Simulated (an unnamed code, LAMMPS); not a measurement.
# Elastic response of glassy 85GeO2-7MgO-7K2O (mol %) (79 atoms)

How stiff is glassy 85GeO2-7MgO-7K2O (mol %) (79 atoms), and how do its levels respond to strain?

Method: Kohn-Sham DFT, LDA, PAW (set soft_2), plane waves, in the unnamed code.

## Step 1: The structure

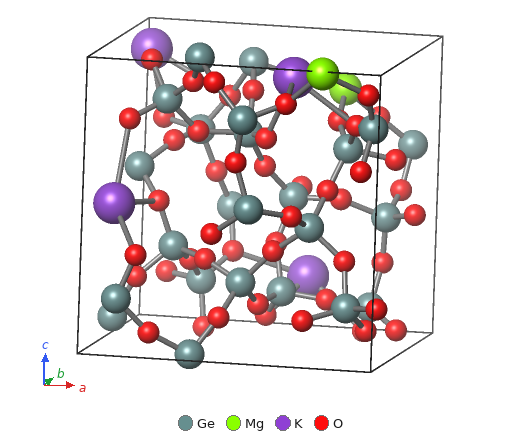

The cell as given, slightly off an axis (germanium teal, magnesium green, potassium purple, oxygen red). Some periodic images of atoms are drawn too.

The cell holds 79 atoms: 23 Ge, 2 Mg, 4 K and 50 O. Its edges and angles: a = 10.670 Å, b = 10.670 Å, c = 10.670 Å, α = 90.0°, β = 90.0°, γ = 90.0°. 79 atoms (23 Ge, 2 Mg, 4 K, 50 O) placed at random at 3.57 g/cm³, melted at 4000 K for 10 ps at fixed volume with the Morse and Coulomb pair potential with partial charges (Pedone, Malavasi, Menziani, Cormack and Segre, J. Phys. Chem. B 110, 11780 (2006)). Quenched from 4000 K to 300 K at 20 K/ps and fixed volume, held 10 ps at zero pressure.

Limits known from the start: The quench rate of 20 K/ps far exceeds what a furnace or splat quench reaches, so expect more defects and frozen-in strain than in a real sample. The network of bonds at the start is that of the classical potential that made the cell, and needn't be the one that DFT or experiment would give. Only the Γ point is sampled.

## Step 2: Single point at the start

A single point comes first, to see the forces before anything moves.

input.yaml reads:

```yaml
crystal:
  lattice:
    - [10.6696, 0.0, 0.0]
    - [0.0, 10.6696, 0.0]
    - [0.0, 0.0, 10.6696]
  atoms:
    - { symbol: Ge, position: [0.01604, 0.47894, 0.06317] }
    - { symbol: Ge, position: [0.30692, 0.97856, 0.38692] }
    - { symbol: Ge, position: [0.71467, 0.29081, 0.43056] }
    - { symbol: Ge, position: [0.55654, 0.63472, 0.16069] }
    - { symbol: Ge, position: [0.4744, 0.35003, 0.22396] }
    - { symbol: Ge, position: [0.07089, 0.57879, 0.5603] }
    - { symbol: Ge, position: [0.84047, 0.72418, 0.11368] }
    - { symbol: Ge, position: [0.87614, 0.76878, 0.41211] }
    - { symbol: Ge, position: [0.21088, 0.49952, 0.3117] }
    - { symbol: Ge, position: [0.2498, 0.78902, 0.16216] }
    - { symbol: Ge, position: [0.91828, 0.96804, 0.63357] }
    - { symbol: Ge, position: [0.3472, 0.16965, 0.99772] }
    - { symbol: Ge, position: [0.57027, 0.71688, 0.46896] }
    - { symbol: Ge, position: [0.55773, 0.03646, 0.51547] }
    - { symbol: Ge, position: [0.44888, 0.5209, 0.70394] }
    - { symbol: Ge, position: [0.22072, 0.83879, 0.65945] }
    - { symbol: Ge, position: [0.19903, 0.37944, 0.82142] }
    - { symbol: Ge, position: [0.40847, 0.76417, 0.90824] }
    - { symbol: Ge, position: [0.5317, 0.01643, 0.8179] }
    - { symbol: Ge, position: [0.11518, 0.04763, 0.18634] }
    - { symbol: Ge, position: [0.93593, 0.22186, 0.78564] }
    - { symbol: Ge, position: [0.79974, 0.47439, 0.67815] }
    - { symbol: Ge, position: [0.85881, 0.2375, 0.17509] }
    - { symbol: Mg, position: [0.72192, 0.77666, 0.83463] }
    - { symbol: Mg, position: [0.79332, 0.04383, 0.98654] }
    - { symbol: K, position: [0.06108, 0.22855, 0.48081] }
    - { symbol: K, position: [0.63709, 0.32955, 0.92604] }
    - { symbol: K, position: [0.57415, 0.9814, 0.16801] }
    - { symbol: K, position: [0.04668, 0.83124, 0.92014] }
    - { symbol: O, position: [0.9946, 0.667, 0.44136] }
    - { symbol: O, position: [0.50931, 0.48218, 0.13535] }
    - { symbol: O, position: [0.72912, 0.15773, 0.13535] }
    - { symbol: O, position: [0.48669, 0.62916, 0.57945] }
    - { symbol: O, position: [0.9323, 0.13462, 0.911] }
    - { symbol: O, position: [0.29102, 0.4603, 0.70769] }
    - { symbol: O, position: [0.66305, 0.0842, 0.87177] }
    - { symbol: O, position: [0.98416, 0.13827, 0.19236] }
    - { symbol: O, position: [0.33365, 0.89328, 0.24937] }
    - { symbol: O, position: [0.09668, 0.45697, 0.20653] }
    - { symbol: O, position: [0.9036, 0.36411, 0.08518] }
    - { symbol: O, position: [0.30335, 0.28885, 0.89902] }
    - { symbol: O, position: [0.70946, 0.64046, 0.142] }
    - { symbol: O, position: [0.50689, 0.0457, 0.67025] }
    - { symbol: O, position: [0.53641, 0.39079, 0.70778] }
    - { symbol: O, position: [0.56254, 0.87878, 0.48162] }
    - { symbol: O, position: [0.17528, 0.05597, 0.33599] }
    - { symbol: O, position: [0.2385, 0.65124, 0.24799] }
    - { symbol: O, position: [0.21837, 0.10355, 0.07158] }
    - { symbol: O, position: [0.89493, 0.91088, 0.48672] }
    - { symbol: O, position: [0.79451, 0.84664, 0.01474] }
    - { symbol: O, position: [0.58609, 0.32849, 0.33904] }
    - { symbol: O, position: [0.16227, 0.69097, 0.63864] }
    - { symbol: O, position: [0.91743, 0.12626, 0.65313] }
    - { symbol: O, position: [0.15912, 0.48593, 0.46122] }
    - { symbol: O, position: [0.11221, 0.88311, 0.16848] }
    - { symbol: O, position: [0.48461, 0.73704, 0.06365] }
    - { symbol: O, position: [0.44085, 0.61614, 0.8335] }
    - { symbol: O, position: [0.68231, 0.14104, 0.48585] }
    - { symbol: O, position: [0.33878, 0.40866, 0.28708] }
    - { symbol: O, position: [0.8362, 0.29747, 0.32355] }
    - { symbol: O, position: [0.7326, 0.70988, 0.47245] }
    - { symbol: O, position: [0.9526, 0.6259, 0.05571] }
    - { symbol: O, position: [0.31765, 0.83307, 0.77897] }
    - { symbol: O, position: [0.42574, 0.07826, 0.42009] }
    - { symbol: O, position: [0.26831, 0.76863, 0.00624] }
    - { symbol: O, position: [0.85073, 0.35233, 0.77493] }
    - { symbol: O, position: [0.26787, 0.89487, 0.51406] }
    - { symbol: O, position: [0.8646, 0.79093, 0.25651] }
    - { symbol: O, position: [0.95196, 0.52694, 0.64322] }
    - { symbol: O, position: [0.07691, 0.92316, 0.68056] }
    - { symbol: O, position: [0.52498, 0.67682, 0.3176] }
    - { symbol: O, position: [0.54245, 0.85806, 0.85522] }
    - { symbol: O, position: [0.81408, 0.90211, 0.72885] }
    - { symbol: O, position: [0.4233, 0.05248, 0.93418] }
    - { symbol: O, position: [0.74891, 0.40416, 0.54286] }
    - { symbol: O, position: [0.09212, 0.28686, 0.76016] }
    - { symbol: O, position: [0.73795, 0.60262, 0.75221] }
    - { symbol: O, position: [0.12387, 0.46452, 0.93773] }
    - { symbol: O, position: [0.42718, 0.23718, 0.11729] }
kpoints:
  mp_grid: { grid: [1, 1, 1] }
hamiltonian:
  xc: lda
scf:
  occupations: { method: fixed }
output:
  forces: true
```

On the command line:

```console
> dft run input.yaml --threads 4 --pin off --max-ram 8192MiB --backend cpu --events-out ev --progress --plain --runs-dir out
```

Numbers of over 12 decimals in the logs are rounded to 6 here.

Log:

```text
Engine: dft, x86_64-unknown-linux-gnu
Pseudopotentials: kind: paw
Pseudopotential: Ge, paw, valence charge 14, recommended cutoff 420 eV (normal), Ge.paw
Pseudopotential: Mg, paw, valence charge 10, recommended cutoff 420 eV (normal), Mg.paw
Pseudopotential: K, paw, valence charge 9, recommended cutoff 420 eV (normal), K.paw
Pseudopotential: O, paw, valence charge 6, recommended cutoff 420 eV (normal), O.paw
[... 3 lines on functional and potentials left out ...]
Crystal: 79 atoms, lattice volume = 1214.631 Å³
Basis set: ecut = 420 eV, 23703 PW (Γ)
Bands: 418, of which v1, the nominal top of the filled ones, is band 339 counted from 1 (338 counted from 0)
Symmetry: 1 space group operations
Space group: P1 (ITA 1), of the structure as read, at distance tolerance 1.1e-4 Å
k-points: 1
[... 13 lines on functional and potentials left out ...]
Initial density: superposition of atomic densities (neutral atoms: chi_scale 0, normalization atom), corrected by the library's trained network
Initial wavefunctions: pseudopotential atomic-orbital guess
Functional: x = slater, c = lda
SCF iter   1: F=—  HF=-134511.082324 eV  |F-HF|=—  |Δ(HF+E_count)|=         —  Δρ=1.43e-2  dr2=2.28e0  ethr=1.77e-3  ⟨swp⟩=5.0  Hψ=1288  notcnv=0  defer=77
preconditioner: auto → Resta (q_TF=auto, 2.476 Å⁻¹)  ε∞=2.8  [insulator: Δε(μ)=1.231 eV  Ē_g=20.545 eV  n_scr=304 (ndim 8)  ℏωp=27.4 eV  f_vac=0.231  ε∞_Penn≈2.8]
SCF iter   2: F=—  HF=-134510.436481 eV  |F-HF|=—  |Δ(HF+E_count)|=   6.46e-1  Δρ=4.03e-3  dr2=8.84e-2  ethr=3.36e-4  ⟨swp⟩=2.0  Hψ=626  notcnv=0  defer=77
SCF iter   3: F=—  HF=-134510.407800 eV  |F-HF|=—  |Δ(HF+E_count)|=   2.87e-2  Δρ=1.69e-3  dr2=2.86e-2  ethr=1.30e-5  ⟨swp⟩=2.0  Hψ=676  notcnv=0  defer=77
SCF iter   4: F=—  HF=-134510.403582 eV  |F-HF|=—  |Δ(HF+E_count)|=   4.22e-3  Δρ=1.29e-3  dr2=1.75e-2  ethr=4.22e-6  ⟨swp⟩=2.0  Hψ=524  notcnv=0  defer=77
SCF iter   5: F=—  HF=-134510.398806 eV  |F-HF|=—  |Δ(HF+E_count)|=   4.78e-3  Δρ=2.49e-4  dr2=9.41e-4  ethr=2.58e-6  ⟨swp⟩=2.0  Hψ=619  notcnv=0  defer=77
SCF iter   6: F=—  HF=-134510.398632 eV  |F-HF|=—  |Δ(HF+E_count)|=   1.74e-4  Δρ=1.17e-4  dr2=2.02e-4  ethr=1.39e-7  ⟨swp⟩=2.0  Hψ=629  notcnv=0  defer=75
SCF iter   7: F=—  HF=-134510.398651 eV  |F-HF|=—  |Δ(HF+E_count)|=   1.92e-5  Δρ=4.65e-5  dr2=2.76e-5  ethr=2.97e-8  ⟨swp⟩=2.0  Hψ=559  notcnv=0  defer=75
SCF iter   8: F=—  HF=-134510.400139 eV  |F-HF|=—  |Δ(HF+E_count)|=   1.49e-3  Δρ=1.42e-5  dr2=2.91e-6  ethr=4.07e-9  ⟨swp⟩=2.0  Hψ=669  notcnv=0  defer=75
SCF iter   9: F=—  HF=-134510.400140 eV  |F-HF|=—  |Δ(HF+E_count)|=   1.34e-6  Δρ=7.11e-6  dr2=6.12e-7  ethr=4.30e-10  ⟨swp⟩=2.0  Hψ=682  notcnv=0  defer=75
SCF iter  10: F=—  HF=-134510.400140 eV  |F-HF|=—  |Δ(HF+E_count)|=   2.16e-7  Δρ=4.20e-6  dr2=2.12e-7  ethr=9.03e-11  ⟨swp⟩=2.0  Hψ=572  notcnv=0  defer=75
SCF iter  11: F=-134510.400140 eV  HF=-134510.400140 eV  |F-HF|=9.23e-9  |Δ(HF+E_count)|=   3.42e-8  Δρ=9.86e-7  dr2=1.46e-8  ethr=1.47e-11  ⟨swp⟩=4.0  Hψ=1263  notcnv=0
SCF 1 converged in 11 iterations: F = -134510.400140 eV  dr2 = 1.46e-8
  greatest PAW one-centre occupation: 1.000 electrons in one spin orbital (limit 2), on the Mg atom at site 24 (counted from 0), in its partial waves of l = 1
SCF converged after 11 iterations
Free energy (F): -134510.400140 eV
Harris-Foulkes:  -134510.400140 eV  (|F-HF|=9.23e-9)
Internal energy: -134510.400140 eV  (E = F + TS)
E sigma→0 (E₀):  -134510.400140 eV
Fermi energy:    4.553080 eV
--- Per-component energies (eV) ---
  E_band       = -7220.159745
  E_kinetic    = 12486.801240
  E_local      = -100511.040265  (includes V_loc(G=0)·N_el)
  E_nonlocal   = 12656.460279
  E_hartree    = 42293.616258
  E_xc         = -5892.253266
  E_vxc        = -6829.347859  (∫ρ·V_xc dr)
  E_paw        = -55713.069998  (= ΣΔE_a)
  E_vpaw       = -9610.402048  (= ΣTr[D̂ρ^β])
  E_aug_tail   = 0.135220  (compensation charges beyond the density's cutoff)
  E_ewald      = -39881.118145
  E_core_change = 50.068536  (= ΣΔE_core)
  E_smearing   = -0.000000  (= −TS)
  E_closure    = -0.000000  (closes the sum)
  Σ components = -134510.400140   (vs F -134510.400140, Δ=0.00e0)
--- Forces (eV/Å), atoms counted from 1 ---
  atom   1  Ge     2.21019203    -1.73959330     0.65475927
  atom   2  Ge    -0.49624776    -1.22229778    -0.71615873
  atom   3  Ge    -0.49447154     0.97769737     0.36459255
  atom   4  Ge    -2.16449675    -0.50675393     1.82104558
  atom   5  Ge    -0.19764960     1.14560367     0.26921201
  atom   6  Ge     0.75334905     3.42561883    -1.10966621
  atom   7  Ge    -0.92718716     1.40610618     0.33264915
  atom   8  Ge    -1.34458333    -0.81800375     2.21229722
  atom   9  Ge     0.22485496     2.08477692    -2.51989236
  atom  10  Ge    -0.60960617    -0.98062063     1.48423842
  atom  11  Ge     1.42257847    -1.92150936     1.64671889
  atom  12  Ge    -3.40717893     2.21660615     0.49644694
  atom  13  Ge     0.62791478    -1.31533122     0.32282852
  atom  14  Ge    -0.65227003     0.39863820     0.47793723
[...]
atom  78  O     -1.36477470     1.24350238     1.48708789
  atom  79  O      1.97775473     0.13321819     1.52276701
  max |Σ_I F_I| component: 1.21e-4 eV/Å
```

The job ended after 5.7 s (4 threads of Intel Xeon 6975P-C (Granite Rapids), shared host; peak memory 1.5 GiB).

In the SCF lines HF is the Harris–Foulkes energy and dr2 the Hartree energy of the density residual, in eV; the loop may stop once dr2 is under the threshold and the program's other checks hold. Hψ counts applications of the Hamiltonian.

The r.m.s. force at the start is 1.1 eV/Å.

## Step 3: Cell and atoms relaxed

Cell and atoms are freed together, to release stress as well as forces.

input.yaml reads:

```yaml
crystal:
  lattice:
    - [10.6696, 0.0, 0.0]
    - [0.0, 10.6696, 0.0]
    - [0.0, 0.0, 10.6696]
  atoms:
    [... the 79 atom lines of step 2 ...]
kpoints:
  mp_grid: { grid: [1, 1, 1] }
hamiltonian:
  xc: lda
scf:
  occupations: { method: fixed }
output:
  forces: true
relax:
  f_tol: 0.05
  max_steps: 150
  cell: {}
```

Log:

```text
[...]
Crystal: 79 atoms, lattice volume = 1214.631 Å³
Basis set: ecut = 420 eV, 23703 PW (Γ)
Bands: 418, of which v1, the nominal top of the filled ones, is band 339 counted from 1 (338 counted from 0)
Symmetry: 1 space group operations
[...]
k-points: 1
[...]
SCF iter   1: F=—  HF=-134511.082324 eV  |F-HF|=—  |Δ(HF+E_count)|=         —  Δρ=1.43e-2  dr2=2.28e0  ethr=1.77e-3  ⟨swp⟩=5.0  Hψ=1288  notcnv=0  defer=77
[...]
SCF iter  11: F=-134510.400140 eV  HF=-134510.400140 eV  |F-HF|=9.34e-9  |Δ(HF+E_count)|=   3.40e-8  Δρ=9.86e-7  dr2=1.46e-8  ethr=1.47e-11  ⟨swp⟩=4.0  Hψ=1263  notcnv=0
SCF 1 converged in 11 iterations: F = -134510.400140 eV  dr2 = 1.46e-8
[...]
relax step   1: F+E_penalty+E_count = -134510.40014049 eV  Δ(F+E_penalty+E_count) = +0.000e0 eV  max|allowed force component| = 3.499e0 eV/Å  Δτ_max = 0.0000 Å  P = +0.289 GPa  Ω = 1214.631 Å³  (11 SCF iters, dr2 threshold 1.00e-7 eV, accepted)
[... from here on, the SCF cycles and remarks between the steps are left out ...]
relax step   2: F+E_penalty+E_count = -134514.92249988 eV  Δ(F+E_penalty+E_count) = -4.522e0 eV  max|allowed force component| = 2.121e0 eV/Å  Δτ_max = 0.1959 Å  P = +0.406 GPa  Ω = 1187.667 Å³  energy of the carried Pulay correction = +1.210e-1 eV  (8 SCF iters, dr2 threshold 7.90e-6 eV, accepted)
relax step   3: F+E_penalty+E_count = -134518.01166929 eV  Δ(F+E_penalty+E_count) = -3.089e0 eV  max|allowed force component| = 6.969e-1 eV/Å  Δτ_max = 0.1990 Å  P = +0.288 GPa  Ω = 1146.856 Å³  energy of the carried Pulay correction = +3.093e-1 eV  (8 SCF iters, dr2 threshold 7.90e-6 eV, accepted)
relax step   4: F+E_penalty+E_count = -134518.75898867 eV  Δ(F+E_penalty+E_count) = -7.473e-1 eV  max|allowed force component| = 4.725e-1 eV/Å  Δτ_max = 0.1948 Å  P = -0.078 GPa  Ω = 1131.637 Å³  energy of the carried Pulay correction = +3.812e-1 eV  (8 SCF iters, dr2 threshold 7.90e-6 eV, accepted)
relax step   5: F+E_penalty+E_count = -134519.37335299 eV  Δ(F+E_penalty+E_count) = -6.144e-1 eV  max|allowed force component| = 4.019e-1 eV/Å  Δτ_max = 0.2000 Å  P = -0.055 GPa  Ω = 1121.589 Å³  energy of the carried Pulay correction = +4.292e-1 eV  (8 SCF iters, dr2 threshold 7.90e-6 eV, accepted)
relax step   6: F+E_penalty+E_count = -134519.86221138 eV  Δ(F+E_penalty+E_count) = -4.889e-1 eV  max|allowed force component| = 6.488e-1 eV/Å  Δτ_max = 0.1936 Å  P = -0.408 GPa  Ω = 1109.966 Å³  energy of the carried Pulay correction = +4.853e-1 eV  (8 SCF iters, dr2 threshold 7.90e-6 eV, accepted)
relax step   7: F+E_penalty+E_count = -134520.20444726 eV  Δ(F+E_penalty+E_count) = -3.422e-1 eV  max|allowed force component| = 3.130e-1 eV/Å  Δτ_max = 0.2000 Å  P = +0.091 GPa  Ω = 1100.923 Å³  energy of the carried Pulay correction = +5.293e-1 eV  (8 SCF iters, dr2 threshold 7.90e-6 eV, accepted)
relax step   8: F+E_penalty+E_count = -134520.38009699 eV  Δ(F+E_penalty+E_count) = -1.756e-1 eV  max|allowed force component| = 1.972e-1 eV/Å  Δτ_max = 0.2000 Å  P = -0.007 GPa  Ω = 1097.843 Å³  energy of the carried Pulay correction = +5.443e-1 eV  (8 SCF iters, dr2 threshold 6.12e-6 eV, accepted)
relax step   9: F+E_penalty+E_count = -134520.41328656 eV  Δ(F+E_penalty+E_count) = -3.319e-2 eV  max|allowed force component| = 3.590e-1 eV/Å  Δτ_max = 0.1751 Å  P = -0.325 GPa  Ω = 1093.783 Å³  energy of the carried Pulay correction = +5.642e-1 eV  (8 SCF iters, dr2 threshold 2.43e-6 eV, accepted)
relax step  10: F+E_penalty+E_count = -134520.45494699 eV  Δ(F+E_penalty+E_count) = -4.166e-2 eV  max|allowed force component| = 3.340e-1 eV/Å  Δτ_max = 0.2000 Å  P = +0.137 GPa  Ω = 1096.091 Å³  energy of the carried Pulay correction = +5.529e-1 eV  (8 SCF iters, dr2 threshold 7.90e-6 eV, accepted)
relax step  11: F+E_penalty+E_count = -134520.49447099 eV  Δ(F+E_penalty+E_count) = -3.952e-2 eV  max|allowed force component| = 2.518e-1 eV/Å  Δτ_max = 0.1210 Å  P = +0.213 GPa  Ω = 1096.425 Å³  energy of the carried Pulay correction = +5.513e-1 eV  (7 SCF iters, dr2 threshold 6.97e-6 eV, accepted)
relax step  12: F+E_penalty+E_count = -134520.51111316 eV  Δ(F+E_penalty+E_count) = -1.664e-2 eV  max|allowed force component| = 1.008e-1 eV/Å  Δτ_max = 0.2000 Å  P = -0.019 GPa  Ω = 1097.510 Å³  energy of the carried Pulay correction = +5.460e-1 eV  (8 SCF iters, dr2 threshold 3.96e-6 eV, accepted)
relax step  13: F+E_penalty+E_count = -134520.52092560 eV  Δ(F+E_penalty+E_count) = -9.812e-3 eV  max|allowed force component| = 7.742e-2 eV/Å  Δτ_max = 0.0477 Å  P = -0.005 GPa  Ω = 1097.805 Å³  energy of the carried Pulay correction = +5.445e-1 eV  (7 SCF iters, dr2 threshold 6.35e-7 eV, accepted)
relax step  14: F+E_penalty+E_count = -134520.52914525 eV  Δ(F+E_penalty+E_count) = -8.220e-3 eV  max|allowed force component| = 4.798e-2 eV/Å  Δτ_max = 0.0826 Å  P = +0.012 GPa  Ω = 1097.150 Å³  energy of the carried Pulay correction = +5.477e-1 eV  (8 SCF iters, dr2 threshold 3.75e-7 eV, accepted)
relax step  15: F+E_penalty+E_count = -134520.23182623 eV  Δ(F+E_penalty+E_count) = +2.973e-1 eV  max|allowed force component| = 4.627e-2 eV/Å  Δτ_max = 0.0000 Å  P = -0.446 GPa  Ω = 1097.150 Å³  stress off target by 5.45e-1 GPa  SCF on the basis re-selected at this cell (its energy is not comparable with the rows above)  (8 SCF iters)
relax step  16: F+E_penalty+E_count = -134520.29732194 eV  Δ(F+E_penalty+E_count) = -6.550e-2 eV  max|allowed force component| = 9.942e-2 eV/Å  Δτ_max = 0.0548 Å  P = +0.252 GPa  Ω = 1086.326 Å³  energy of the carried Pulay correction = +5.085e-2 eV  (8 SCF iters, dr2 threshold 7.42e-7 eV, accepted)
relax step  17: F+E_penalty+E_count = -134520.29618158 eV  Δ(F+E_penalty+E_count) = +1.140e-3 eV  max|allowed force component| = 4.784e-2 eV/Å  Δτ_max = 0.0303 Å  P = +0.024 GPa  Ω = 1087.657 Å³  energy of the carried Pulay correction = +4.466e-2 eV  (6 SCF iters, dr2 threshold 6.18e-7 eV, accepted)
relax step  18: F+E_penalty+E_count = -134520.25247532 eV  Δ(F+E_penalty+E_count) = +4.371e-2 eV  max|allowed force component| = 4.774e-2 eV/Å  Δτ_max = 0.0000 Å  P = -0.014 GPa  Ω = 1087.657 Å³  stress off target by 3.95e-2 GPa  SCF on the basis re-selected at this cell (its energy is not comparable with the rows above)  (7 SCF iters)
[...]
SCF converged after 7 iterations
Free energy (F): -134520.252475 eV
[...]
Internal energy: -134520.252475 eV  (E = F + TS)
E sigma→0 (E₀):  -134520.252475 eV
Fermi energy:    4.879731 eV
[...]
--- Forces (eV/Å), atoms counted from 1 ---
  atom   1  Ge    -0.00762147     0.00083933     0.00424307
  atom   2  Ge     0.01203831     0.01076519     0.00702566
  atom   3  Ge    -0.01130061     0.01029797    -0.00009391
  atom   4  Ge    -0.00680176    -0.00548735     0.03701321
  atom   5  Ge    -0.00533964    -0.01689355     0.00166515
  atom   6  Ge     0.00901656    -0.01716066    -0.01647516
  atom   7  Ge    -0.00282433    -0.01985012    -0.00915580
  atom   8  Ge    -0.01250005    -0.02112532     0.00860362
  atom   9  Ge    -0.01929129    -0.00143243     0.00430439
  atom  10  Ge    -0.02967945     0.00960205    -0.01369568
  atom  11  Ge    -0.02218254    -0.01618688     0.00463469
  atom  12  Ge     0.01218561    -0.00558600     0.03019325
  atom  13  Ge    -0.00029292     0.01069645    -0.02965306
  atom  14  Ge     0.00820896    -0.01610803    -0.02308188
[...]
atom  78  O      0.00516850    -0.00785439    -0.00392230
  atom  79  O     -0.00986101     0.00980323    -0.00458566
  max |Σ_I F_I| component: 3.19e-5 eV/Å
--- Stress (GPa, compression-positive) ---
        0.010714       0.009228       0.008767
        0.009228      -0.030773      -0.008987
        0.008767      -0.008987      -0.021975
  P = ⅓ Tr σ = -0.0140 GPa (-0.140 kbar)
--- Relaxed structure (16 steps of the walk, 16 accepted, 2 SCFs on fresh bases) ---
  F+E_penalty+E_count = -134520.25247532 eV   max|allowed force component| = 4.774e-2 eV/Å   (the final SCF, on the basis selected at the relaxed cell)
  cell:  # Å, volume = 1087.6570 Å³
    - [10.422758, 0.117695, 0.324512]
    - [0.117695, 10.101029, 0.104333]
    - [0.324512, 0.104333, 10.343499]
  atoms:
    - { symbol: Ge, position: [0.019590, 0.480546, 0.068309] }
    - { symbol: Ge, position: [0.302528, 0.975958, 0.387513] }
    - { symbol: Ge, position: [0.681697, 0.301947, 0.424191] }
    - { symbol: Ge, position: [0.545399, 0.625948, 0.172825] }
[...]
- { symbol: O, position: [0.458548, 0.199147, 0.150753] }
```

Elapsed: 89 s, on 4 threads; peak memory 1.6 GiB.

The relaxation converged after 16 steps, with a largest force component of 0.048 eV/Å.

[end of part 1 of 4]

[Logs are printed without paths, hosts, clocks, repeated set-up lines and the standing remarks that a program may print on its own settings, such as how far it seeks lower states.]

[Hosts, paths, dates, database ids (printed as entryN), source tags and the programs' standing remarks are cut or masked in the printed files.]
